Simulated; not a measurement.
# VCl₂O: which moments are parallel?

VCl₂O in the orthorhombic space group Immm. Collinear spins, PBEsol+U. Red arrows stand for moments up, blue ones for moments down; the arrows' direction in space is only a way to draw them. Other atoms are drawn small. Thin lines mark a cell that repeats in the calculation.

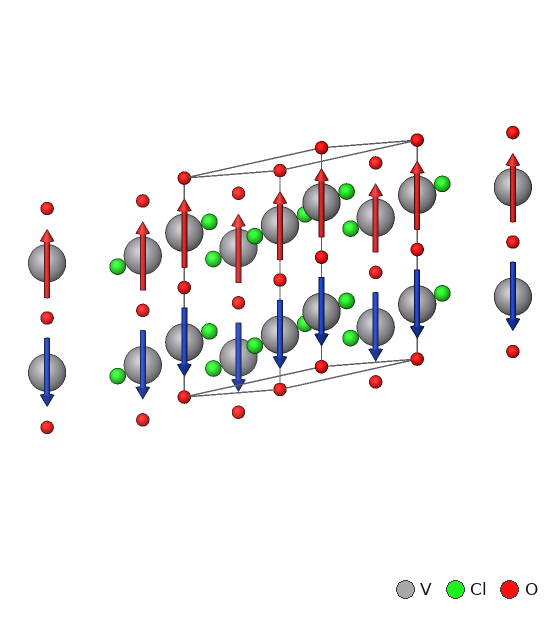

The V atoms carry 0.84 μB each, as the program attributes them to the atoms. Counted once each, as many moments point up as down, so the order is antiferromagnetic; the picture shows some atoms more than once. Seen from any one V atom, both V at 3.52 Å are parallel; both V at 3.64 Å are antiparallel; all four V at 5.06 Å are antiparallel. One run doesn't tell whether another order has a lower energy.

The run (SCF, PBEsol+U, spin-polarised, VCl2O, 8 atoms, k-mesh 10×5×10, cutoff 420 eV) took 35 s on 4 threads of Arm Neoverse N1, shared host.
